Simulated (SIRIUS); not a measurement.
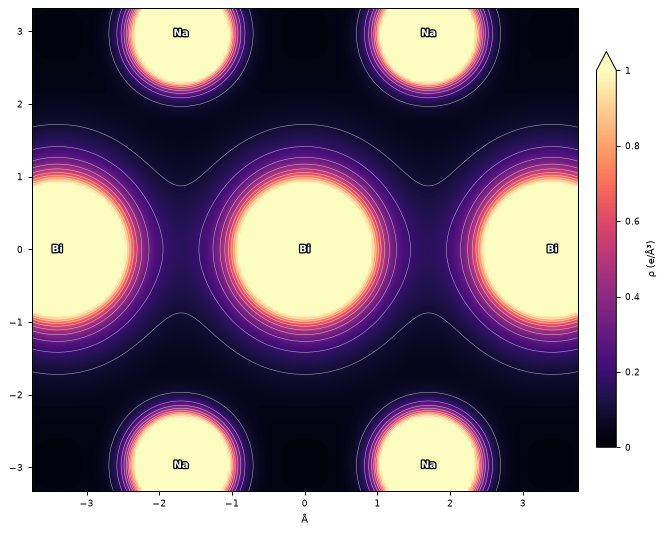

Figure. NaBi. Total electron density on the (101̄) plane of the conventional cell.

Space group P4/mmm; a structure from a database of computed crystals, not necessarily the ambient phase.

Level of theory: Kohn-Sham DFT of a periodic cell, PBEsol, all-electron FP-LAPW in SIRIUS.

The calculation treats all electrons.

```
Bi Na
1.0
     3.40520    0.00000    0.00000
     0.00000    3.40520    0.00000
     0.00000    0.00000    4.86714
Bi Na
1 1
Direct
  0.00000 0.00000 0.00000
  0.50000 0.50000 0.50000
```

Question: Interpret the plot.

Answer:
- The plane passes through Bi and Na nuclei.
- Bi–Bi (3.41 Å): ρ at the midpoint is about 0.16 e/Å³.
- Na–Bi (3.42 Å): the density is about 0.1 e/Å³ at the midpoint.
- Between the atoms the lowest density in this plane is 0.03 e/Å³.

Timing: the PBEsol single point behind this (2 atoms in its input) needed 1.7 min (wall time) on one thread of Arm Neoverse V2. The host was shared with other jobs.
